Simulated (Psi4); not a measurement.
# BHLYP/def2-TZVPP run of CH2S (methanethial)

What is the vertical singlet–triplet gap of CH2S (methanethial) at BHLYP/def2-TZVPP? 

The calculation is run with Psi4 1.11.

2 further runs of the same task are left out: 2 set aside as unsound or not needed.

**Measured values to compare with.**

NIST CCCBDB quotes, for the gas: dipole moment 1.65 D.

How close the calculation comes is told below.

**1. The structure to begin with**

The species is CH2S (4 atoms), meant as a singlet with charge 0. SMILES: `C=S`. Geometry: relaxed at PBE0-D4/def2-TZVP.

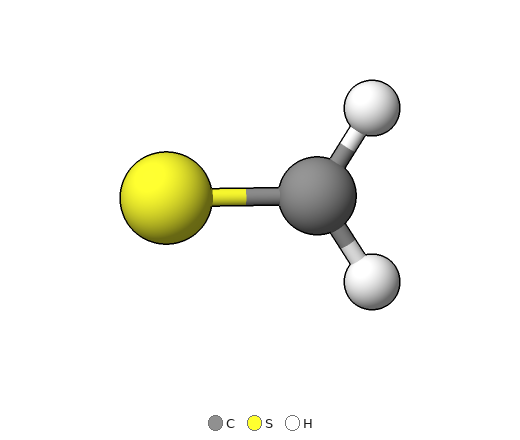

The structure, seen from a chosen angle (carbon grey, sulfur yellow, hydrogen white).

**2. Energy and gradient at BHLYP/def2-TZVPP**

job.dat reads:

```
memory 2.2 GB

molecule system {
  C     -0.096100    -0.033540    -0.040190
  S      1.308390     0.456540     0.547110
  H     -0.972060    -0.177290     0.593080
  H     -0.240220    -0.245710    -1.100000
  symmetry c1
  no_reorient
  no_com
}

set basis def2-TZVPP
set puream true
set e_convergence 1e-09
set d_convergence 1e-08
set scf_type pk
set dft_radial_points 99
set dft_spherical_points 590

E, wfn = gradient('bhhlyp', return_wfn=True)
oeprop(wfn, 'MULLIKEN_CHARGES', 'QUADRUPOLE', 'MAYER_INDICES', title='BHHLYP')
```

Launch:

```bash
$ psi4 -n 1 job.dat job.out
```

job.out (excerpt; [...] marks lines left out):

```text
[...]
  Running in c1 symmetry.
[...]
  Nuclear repulsion =   45.028301881015267
[...]
  Multiplicity = 1
[...]
  Nalpha       = 12
  Nbeta        = 12
[...]
    Number of basis functions: 101
[...]
   @RKS iter   1:  -437.37269488590658   -3.39673e-01   4.52313e-03 ADIIS/DIIS
[...]
   @RKS iter  10:  -437.46018664371525   -6.54268e-11   9.35396e-09 DIIS
[...]
    Orbital Energies [Eh]
    ---------------------
    Doubly Occupied:
       1A    -90.045786     2A    -10.659894     3A     -8.328436
       4A     -6.185404     5A     -6.184116     6A     -6.178688
       7A     -0.911225     8A     -0.690568     9A     -0.541362
      10A     -0.462364    11A     -0.369871    12A     -0.286545
[...]
  @RKS Final Energy:  -437.46018664371525
   => Energetics <=
    Nuclear Repulsion Energy =             45.0283018810152669
    One-Electron Energy =                -691.5840180263992352
    Two-Electron Energy =                 225.4508390438994638
    DFT Exchange-Correlation Energy =     -16.3553095422307244
    Empirical Dispersion Energy =           0.0000000000000000
    VV10 Nonlocal Energy =                  0.0000000000000000
    Total Energy =                       -437.4601866437151898
[...]
  -Total Gradient:
     Atom            X                  Y                   Z
    ------   -----------------  -----------------  -----------------
       1        0.000566541988     0.000194729690     0.000231252761
       2        0.006494078481     0.002266641786     0.002716219781
       3       -0.006058863312    -0.000994623708     0.004373926659
       4       -0.001001689811    -0.001466724225    -0.007321371027
[...]
 Multipole Moments:
 ------------------------------------------------------------------------------------
     Multipole            Electronic (a.u.)      Nuclear  (a.u.)        Total (a.u.)
 ------------------------------------------------------------------------------------
 L = 1.  Multiply by 2.5417464519 to convert [e a0] to [Debye]
 Dipole X            :        -36.8077695           36.1794870           -0.6282825
 Dipole Y            :        -12.8433516           12.6241264           -0.2192252
 Dipole Z            :        -15.3913016           15.1285804           -0.2627211
 Magnitude           :                                                    0.7154167
 L = 2.  Multiply by 1.3450342976 to convert [e a0^2] to [Debye ang]
 Quadrupole XX       :       -116.7447386          101.5902516          -15.1544870
 Quadrupole XY       :        -35.1480361           35.0250684           -0.1229677
[...]
  Mulliken Charges: (a.u.)
   Center  Symbol    Alpha    Beta     Spin     Total
       1     C     3.06041  3.06041  0.00000 -0.12083
       2     S     8.06245  8.06245  0.00000 -0.12489
       3     H     0.43857  0.43857  0.00000  0.12286
       4     H     0.43857  0.43857  0.00000  0.12286
   Total alpha = 12.00000, Total beta = 12.00000, Total charge = -0.00000
  Mayer Bond Indices:
[...]
```

Run time: 35 s. Hardware: 1 thread of Intel Xeon at 2.50GHz (Skylake/Cascade Lake), shared host; peak memory 0.99 GiB.

**3. The triplet**

ch2s.json reads:

```json
{
 "schema_name": "qcschema_input",
 "schema_version": 1,
 "molecule": {
  "schema_name": "qcschema_molecule",
  "schema_version": 2,
  "symbols": ["C", "S", "H", "H"],
  "geometry": [-0.18160268, -0.06338141, -0.07594809, 2.47249876, 0.86273556, 1.03388806, -1.83692718, -0.33502954, 1.12075877, -0.45395001, -0.46432461, -2.07869874],
  "molecular_charge": 0,
  "molecular_multiplicity": 3,
  "fix_symmetry": "c1"
 },
 "driver": "gradient",
 "model": {
  "method": "bhhlyp",
  "basis": "def2-TZVPP"
 },
 "keywords": {
  "reference": "uks",
  "puream": true,
  "e_convergence": 1e-09,
  "d_convergence": 1e-08,
  "scf_type": "pk",
  "dft_radial_points": 99,
  "dft_spherical_points": 590,
  "maxiter": 100,
  "scf_properties": ["WIBERG_LOWDIN_INDICES", "QUADRUPOLE", "LOWDIN_CHARGES"]
 }
}
```

Launch:

```bash
$ psi4 --qcschema ch2s.json -n 1 --memory 2200MB
```

stdout (excerpt; [...] marks lines left out):

```text
[...]
  Running in c1 symmetry.
[...]
  Nuclear repulsion =   45.028301976666789
[...]
  Multiplicity = 3
[...]
  Nalpha       = 13
  Nbeta        = 11
[...]
    Number of basis functions: 101
[...]
   @UKS iter   1:  -437.25203046088541   -2.19011e-01   5.59024e-03 ADIIS/DIIS
[...]
   @UKS iter  12:  -437.40132660238726   -8.69704e-12   6.03259e-09 DIIS
[...]
   @S^2 Observed:                2.012724114E+00
[...]
  @UKS Final Energy:  -437.40132660238726
   => Energetics <=
    Nuclear Repulsion Energy =             45.0283019766667891
    One-Electron Energy =                -691.3081694939537556
    Two-Electron Energy =                 225.2444120111718746
    DFT Exchange-Correlation Energy =     -16.3658710962720768
    Empirical Dispersion Energy =           0.0000000000000000
    VV10 Nonlocal Energy =                  0.0000000000000000
    Total Energy =                       -437.4013266023872006
[...]
 Multipole Moments:
 ------------------------------------------------------------------------------------
     Multipole            Electronic (a.u.)      Nuclear  (a.u.)        Total (a.u.)
 ------------------------------------------------------------------------------------
 L = 1.  Multiply by 2.5417464519 to convert [e a0] to [Debye]
 Dipole X            :          2.5147113           -2.7332674           -0.2185561
 Dipole Y            :          0.8774649           -0.9537189           -0.0762540
 Dipole Z            :          1.0515355           -1.1429262           -0.0913907
 Magnitude           :                                                    0.2488649
 L = 2.  Multiply by 1.3450342976 to convert [e a0^2] to [Debye ang]
 Quadrupole XX       :        -61.2068949           47.3617295          -13.8451655
 Quadrupole XY       :        -15.4669429           16.1030829            0.6361400
[...]
  -Total Gradient:
     Atom            X                  Y                   Z
    ------   -----------------  -----------------  -----------------
       1        0.057984099996     0.020231761333     0.024241627590
       2       -0.043999579251    -0.015353082161    -0.018398525872
       3       -0.009842229094    -0.002173305897     0.003669167662
       4       -0.004142307517    -0.002705378773    -0.009512276021
[...]
```

The result, in JSON:

```text
{
 "driver": "gradient",
 "model": {
  "method": "bhhlyp",
  "basis": "def2-TZVPP"
 },
 "success": true,
 "return_result": [0.057984099995855326, 0.02023176133252418, 0.024241627590263253, -0.04399957925111575, -0.015353082161350805, -0.018398525871671588, -0.009842229093763907, -0.002173305896703906, 0.003669167661806097, -0.004142307517385094, -0.00270537877303886, -0.009512276021420157],
 "properties": {
  "calcinfo_nbasis": 101,
  "calcinfo_nmo": 101,
  "calcinfo_nalpha": 13,
  "calcinfo_nbeta": 11,
  "calcinfo_natom": 4,
  "nuclear_repulsion_energy": 45.02830197666679,
  "return_energy": -437.40132660238726,
  "return_gradient": [0.057984099995855326, 0.02023176133252418, 0.024241627590263253, -0.04399957925111575, -0.015353082161350805, -0.018398525871671588, -0.009842229093763907, -0.002173305896703906, 0.003669167661806097, -0.004142307517385094, -0.00270537877303886, -0.009512276021420157],
  "scf_one_electron_energy": -691.3081694939538,
  "scf_two_electron_energy": 225.24441201117187,
  "scf_xc_energy": -16.365871096272077,
  "scf_dipole_moment": [-0.21855614507109467, -0.07625396788243322, -0.09139072572058748],
  "scf_total_energy": -437.40132660238726,
  "scf_total_gradient": [0.057984099995855326, 0.02023176133252418, 0.024241627590263253, -0.04399957925111575, -0.015353082161350805, -0.018398525871671588, -0.009842229093763907, -0.002173305896703906, 0.003669167661806097, -0.004142307517385094, -0.00270537877303886, -0.009512276021420157],
  "scf_iterations": 12
 }
}
```

It took 55 s on 1 thread of Intel Xeon at 2.50GHz (Skylake/Cascade Lake), shared host; peak memory 0.99 GiB.

**4. Results**

Level: BHLYP/def2-TZVPP.

| quantity | value |
| --- | --- |
| singlet: total energy | -437.46019 Eh |
| singlet: dipole moment | 1.82 D |
| singlet: HOMO energy | -7.80 eV |
| singlet: LUMO energy | -1.41 eV |
| singlet: HOMO–LUMO gap | 6.39 eV |
| singlet: largest force on an atom | 0.388 eV/Å |
| triplet: total energy | -437.40133 Eh |
| triplet: dipole moment | 0.63 D |
| triplet: HOMO energy (highest over α and β) | -6.14 eV |
| triplet: LUMO energy (lowest over α and β) | -3.01 eV |
| triplet: ⟨S²⟩ | 2.013 |
| triplet: largest force on an atom | 3.395 eV/Å |
| vertical energy of the triplet above the singlet | 1.602 eV |

At this shape the triplet lies 1.60 eV (37 kcal/mol) above the singlet. The largest force (singlet) is 0.39 eV/Å: the shape isn't a stationary point for this species at this level. At BHLYP/def2-TZVPP: Experiment gives 1.65 D for the dipole moment (NIST CCCBDB), so the computed value is 0.17 D (10 %) too high.
